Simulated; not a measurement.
# ZrPb2: the cost of one run

Program: an electronic-structure code. Level of theory: DFT PBEsol, scalar-relativistic, plane waves, PAW. These are calculated values, not measurements.

## 1. The system as given

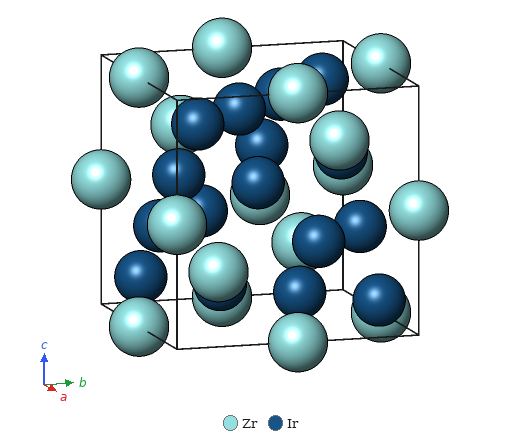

Start, viewed slightly off an axis; zirconium light teal, iridium blue. The cell drawn here is the conventional one.

As a file:

```cif
data_structure
_symmetry_space_group_name_H-M 'Fd-3m:1'
_symmetry_Int_Tables_number 227
_cell_length_a 7.3463
_cell_length_b 7.3463
_cell_length_c 7.3463
_cell_angle_alpha 90.000
_cell_angle_beta 90.000
_cell_angle_gamma 90.000
_cell_volume 396.47
loop_
_atom_site_label
_atom_site_type_symbol
_atom_site_symmetry_multiplicity
_atom_site_Wyckoff_symbol
_atom_site_fract_x
_atom_site_fract_y
_atom_site_fract_z
_atom_site_occupancy
Zr1 Zr 8 a 0.50000 0.00000 0.50000 1
Ir1 Ir 16 d 0.12500 0.62500 0.12500 1
```

It is the result of an earlier relaxation at this level (volume 16.52 Å³/atom; gap on the mesh: none (metal)).

## 2. Ir → Pb: the starting cell

The start of ZrPb2: fractional positions of relaxed ZrIr2, cell scaled by 1.015, a guess from tabulated radii.

## 3. A first look at the start (ZrPb2)

File input.yaml:

```yaml
crystal:
  lattice:
    - [0.0, 3.7283003372, 3.7283003372]
    - [3.7283003372, 0.0, 3.7283003372]
    - [3.7283003372, 3.7283003372, 0.0]
  atoms:
    - { symbol: Zr, position: [0.5, 0.5, 0.5] }
    - { symbol: Zr, position: [0.75, 0.75, 0.75] }
    - { symbol: Pb, position: [0.125, 0.125, 0.125] }
    - { symbol: Pb, position: [0.625, 0.125, 0.125] }
    - { symbol: Pb, position: [0.125, 0.125, 0.625] }
    - { symbol: Pb, position: [0.125, 0.625, 0.125] }
basis:
  ecutwfc: 420
kpoints:
  mp_grid: { grid: [4, 4, 4] }
hamiltonian:
  xc: pbesol
scf:
  occupations: { method: gaussian, width: 0.1 }
output:
  forces: true
  stress: true
  eigenvalues: true
```

Command:

```
dft run input.yaml --threads 1 --pin off --max-ram 2560MiB --backend cpu --events-out ev --progress --plain --runs-dir out
```

What time and memory should one allow on 1 thread of Arm Neoverse V1, shared host?

About 3.6 s, with a peak of 0.37 GiB.
